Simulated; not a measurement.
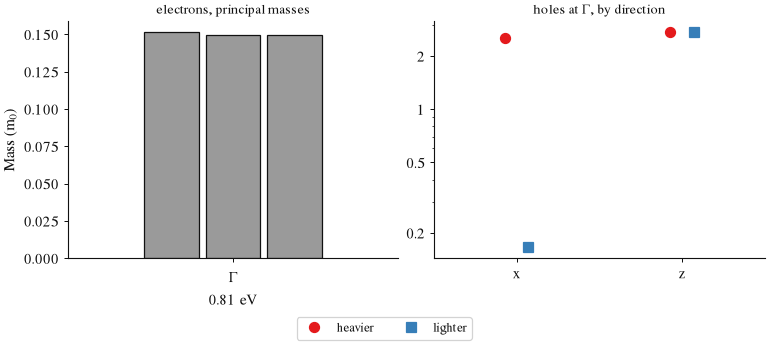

Effective masses at the band extrema of wurtzite ZnO, space group P6_3mc (No. 186), 4 atoms in the cell, in a cell relaxed beforehand (a = 3.187 Å, c = 5.152 Å (hexagonal axes)), in units of the free-electron mass, from finite differences of the levels. Left, the three principal masses of each conduction valley, with its energy above the valence top; right, the masses of the bands that meet at the valence top.

Computed with an electronic-structure code: LDA, all-electron LAPW, no spin polarisation, no spin-orbit coupling, 8×8×4 k mesh, fixed occupations.

Q: What are the masses of the lowest valley?

A: It lies at Γ, 0.81 eV above the valence top, and is isotropic within 3 % with m* = 0.15.

Q: How do the hole masses depend on direction?

A: Along x (in the plane) 2.53 and 0.165; along z (along c) 2.74 and 2.74.

Not shown: a further valence band at Γ, 0.105 eV under the top.

LDA, GGA and most meta-GGA functionals understate gaps. Without spin-orbit coupling the bands that meet at the top aren't the heavy and light holes of experiment. An understated gap makes light masses too light.

Run time: a run of the calculation behind this (4 atoms in its input) needed 17 s (wall time) on one thread of Intel Xeon 6975P-C (Granite Rapids), with a peak memory of 0.4 GiB. Command: `dft run input.yaml --threads 1 --pin off --max-ram 3072MiB --backend cpu --events-out ev --progress --plain --runs-dir out`. The host was shared, and the program was a development build.
